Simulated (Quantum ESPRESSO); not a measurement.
# Li2O (Fm-3m): a worked LO-TO splitting

Wanted: the LO mode of Li2O (Fm-3m) from the TO mode and the field response.

Program: Quantum ESPRESSO 7.5. Level of theory: DFT LDA, scalar-relativistic, plane waves, PseudoDojo norm-conserving pseudopotentials. Results are calculated unless marked as measured.

### Step 1. The relaxed structure

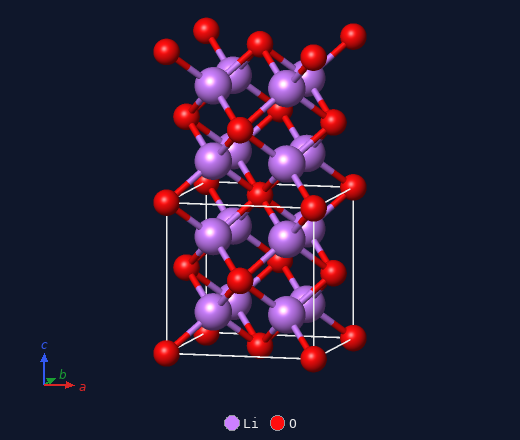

The cell as given, slightly off an axis (lithium purple, oxygen red). 1×1×2 cells are drawn. This picture shows the conventional cell, with its axes. Some periodic images of atoms are drawn too.

As a file:

```xyz
3
Lattice="-2.2455 0.0000 2.2455 0.0000 2.2455 2.2455 -2.2455 2.2455 0.0000" Properties=species:S:1:pos:R:3 pbc="T T T"
Li   -3.3683    3.3683    3.3683
Li   -1.1228    1.1228    1.1228
O     0.0000    0.0000    0.0000
```

This is the cell after its relaxation at this level of theory, not the database cell from which that began.

### Step 2. What the response run gave

A linear-response run on the relaxed cell, with the response to an electric field; only its zone-centre results are used. Cutoff 92 Ry, k mesh 8×8×8.

Output:

```text
[banners, grids, parts of the stress and lines that vanish by symmetry left out]
Program PHONON v.7.5
     Reading xml data from directory:

[...]
Exchange-correlation= PW
                           (   1   4   0   0   0   0   0)
[...]
kinetic-energy cut-off    =      92.0000  Ry
     charge density cut-off    =     368.0000  Ry
     convergence threshold     =      1.0E-18
[...]
Exchange-correlation= PW
                           (   1   4   0   0   0   0   0)
[...]
q = (   0.0000000   0.0000000   0.0000000 )
     49 Sym.Ops. (with q -> -q+G )
     G cutoff =  671.4091  (  18149 G-vectors)     FFT grid: ( 40, 40, 40)
     number of k points=    29
[...]
Mode symmetry, O_h (m-3m)  point group:
[...]
Dielectric constant
[...]
End of electric fields calculation
          Dielectric constant in cartesian axis
          (       2.896851353       0.000000000       0.000000000 )
          (       0.000000000       2.896851353      -0.000000000 )
          (       0.000000000      -0.000000000       2.896851353 )
          Effective charges (d Force / dE) in cartesian axis without acoustic sum rule applied (asr)
           atom    1  Li    Mean Z*:        0.88901
      Ex  (        0.88901        0.00000        0.00000 )
      Ey  (        0.00000        0.88901       -0.00000 )
      Ez  (        0.00000       -0.00000        0.88901 )
           atom    2  Li    Mean Z*:        0.88901
      Ex  (        0.88901        0.00000        0.00000 )
      Ey  (        0.00000        0.88901       -0.00000 )
      Ez  (        0.00000       -0.00000        0.88901 )
           atom    3  O     Mean Z*:       -1.77760
      Ex  (       -1.77760        0.00000       -0.00000 )
      Ey  (        0.00000       -1.77760        0.00000 )
      Ez  (       -0.00000        0.00000       -1.77760 )
          Effective charges Sum: Mean:        0.00041
[...]
Effective charges (d Force / dE) in cartesian axis with asr applied:
           atom    1  Li    Mean Z*:        0.88887
[...]
atom    2  Li    Mean Z*:        0.88887
[...]
atom    3  O     Mean Z*:       -1.77774
[...]
Representation #   1 modes #   1   2   3
[...]
End of self-consistent calculation
     Convergence has been achieved
     Representation #   2 modes #   4   5   6
[...]
End of self-consistent calculation
     Convergence has been achieved
     Representation #   3 modes #   7   8   9
[...]
End of self-consistent calculation
     Convergence has been achieved
[...]
Dielectric constant in cartesian axis
          (       2.896851353       0.000000000       0.000000000 )
          (       0.000000000       2.896851353      -0.000000000 )
          (       0.000000000      -0.000000000       2.896851353 )
          Effective charges (d Force / dE) in cartesian axis without acoustic sum rule applied (asr)
           atom    1  Li    Mean Z*:        0.88901
      Ex  (        0.88901        0.00000        0.00000 )
      Ey  (        0.00000        0.88901       -0.00000 )
      Ez  (        0.00000       -0.00000        0.88901 )
           atom    2  Li    Mean Z*:        0.88901
      Ex  (        0.88901        0.00000        0.00000 )
      Ey  (        0.00000        0.88901       -0.00000 )
      Ez  (        0.00000       -0.00000        0.88901 )
           atom    3  O     Mean Z*:       -1.77760
      Ex  (       -1.77760        0.00000       -0.00000 )
      Ey  (        0.00000       -1.77760        0.00000 )
      Ez  (       -0.00000        0.00000       -1.77760 )
          Effective charges Sum: Mean:        0.00041
[...]
Effective charges (d Force / dE) in cartesian axis with asr applied:
           atom    1  Li    Mean Z*:        0.88887
[...]
atom    2  Li    Mean Z*:        0.88887
[...]
atom    3  O     Mean Z*:       -1.77774
[...]
q = (    0.000000000   0.000000000   0.000000000 )
[...]
freq (    1) =      -0.026221 [THz] =      -0.874630 [cm-1]
     freq (    2) =      -0.026221 [THz] =      -0.874630 [cm-1]
     freq (    3) =      -0.026221 [THz] =      -0.874630 [cm-1]
     freq (    4) =      14.421766 [THz] =     481.058332 [cm-1]
     freq (    5) =      14.421766 [THz] =     481.058332 [cm-1]
     freq (    6) =      14.421766 [THz] =     481.058332 [cm-1]
     freq (    7) =      16.873052 [THz] =     562.824440 [cm-1]
     freq (    8) =      16.873052 [THz] =     562.824440 [cm-1]
     freq (    9) =      16.873052 [THz] =     562.824440 [cm-1]
[...]
Mode symmetry, O_h (m-3m)  point group:
     freq (   1-   3) =         -0.9  [cm-1]   --> T_1u G_15  G_4- I
     freq (   4-   6) =        481.1  [cm-1]   --> T_1u G_15  G_4- I
     freq (   7-   9) =        562.8  [cm-1]   --> T_2g G_25' G_5+ R

   JOB DONE.
```

| quantity | value |
| --- | --- |
| cell volume Ω (Å³) | 22.646 |
| mass of Li (u) | 6.940 |
| mass of O (u) | 15.999 |
| Born charge of Li, raw (e) | 0.889 |
| Born charge of O, raw (e) | -1.778 |
| ε∞ | 2.897 |
| ω(TO) after the sum rule (cm⁻¹) | 481.1 |

### Step 3. The calculation

The charges must sum to zero over the cell; taking off their mean, 0.000 e, leaves Z* = -1.778 e on O. In the polar mode O moves against the two Li, so the reduced mass is μ = 16.00 × 13.88 / 29.88 = 7.432 u.

A longitudinal wave builds up a field that adds to the restoring force: ω(LO)² = ω(TO)² + 4π Z*² / (μ Ω ε∞), in Hartree atomic units. With μ = 13548 electron masses and Ω = 152.82 bohr³ the second term is 6.6213e-06 Ha², or 318943 cm⁻² (1 Ha = 219474.6 cm⁻¹).

So ω(LO) = √(231419 + 318943) = 741.9 cm⁻¹, and by the Lyddane-Sachs-Teller relation ε₀ = ε∞ (ω(LO)/ω(TO))² = 6.89.

### Step 4. Check against the program

The analysis program adds the same non-analytic term to the full matrix, here for q along (1 0 0).

Output:

```text
[banners, grids, parts of the stress and lines that vanish by symmetry left out]
[banner, memory and clock lines left out]
Program DYNMAT v.7.5

     Reading Dynamical Matrix from file g.dyn
     ...Force constants read
     ...epsilon and Z* read

     Polarizability (A^3 units)
     multiply by 0.612639 for Clausius-Mossotti correction
         3.418342    0.000000    0.000000
         0.000000    3.418342   -0.000000
         0.000000   -0.000000    3.418342

     IR activities are in (D/A)^2/amu units

# mode   [cm-1]    [THz]      IR
    1     -0.00   -0.0000    0.0000
    2     -0.00   -0.0000    0.0000
[...]
8    562.81   16.8726    0.0000
    9    741.87   22.2406    9.8104

[end of the log left out, with the tail of the file of modes that dynmat.x writes under the same name]
```

ε₀ comes from the program's run without a direction of q.

| quantity | by hand | program |
| --- | --- | --- |
| ω(LO) (cm⁻¹) | 741.9 | 741.9 |
| ε₀ | 6.89 | 6.89 |

### Step 5. What came out

```yaml
to_mode: 481.1 cm⁻¹
lo_mode: 741.9 cm⁻¹
static_dielectric_constant: 6.889
```

What this shows: The LO mode of Li2O (Fm-3m) lies at 742 cm⁻¹, 261 cm⁻¹ above the TO mode; the formula meets the program within 0.1 cm⁻¹, as it must for a cubic crystal with one polar mode. ω(LO)² − ω(TO)² goes with Z*²/ε∞: an error of 5 % in ε∞ would move the LO mode by 10.3 cm⁻¹, and semilocal functionals tend to overestimate ε∞. These are harmonic values at zero temperature, at the volume of this functional, for the structure held cubic; stability elsewhere in the zone is no part of this calculation.

Wall times in the study that this comes from, which may hold more runs than are used here (LDA, Li2O, 3 atoms, k-mesh 8×8×8, cutoff 92 Ry), on shared hosts:

| program | run | hardware | runs | wall time |
| --- | --- | --- | --- | --- |
| Quantum ESPRESSO's pw.x | SCF | 4 MPI ranks of Intel Xeon 6975P-C (Granite Rapids) | 1 | 3.1 s |
| Quantum ESPRESSO's ph.x | phonons by linear response | 4 MPI ranks of Intel Xeon 6975P-C (Granite Rapids) | 1 | 33 s |
| Quantum ESPRESSO's dynmat.x | zone-centre modes, IR and Raman | 1 thread of Intel Xeon 6975P-C (Granite Rapids) | 2 | 0.62 to 0.64 s each |

Each time is that of one step. Some steps read the files of earlier runs, which need not all be listed here.

[Host names and launcher messages were left out of these logs when they were recorded.]

[Logs are printed without paths, hosts, clocks, repeated set-up lines and the standing remarks that a program may print on its own settings, such as how far it seeks lower states.]

[Hosts, paths, dates, database ids (printed as entryN), source tags and the programs' standing remarks are cut or masked in the printed files.]
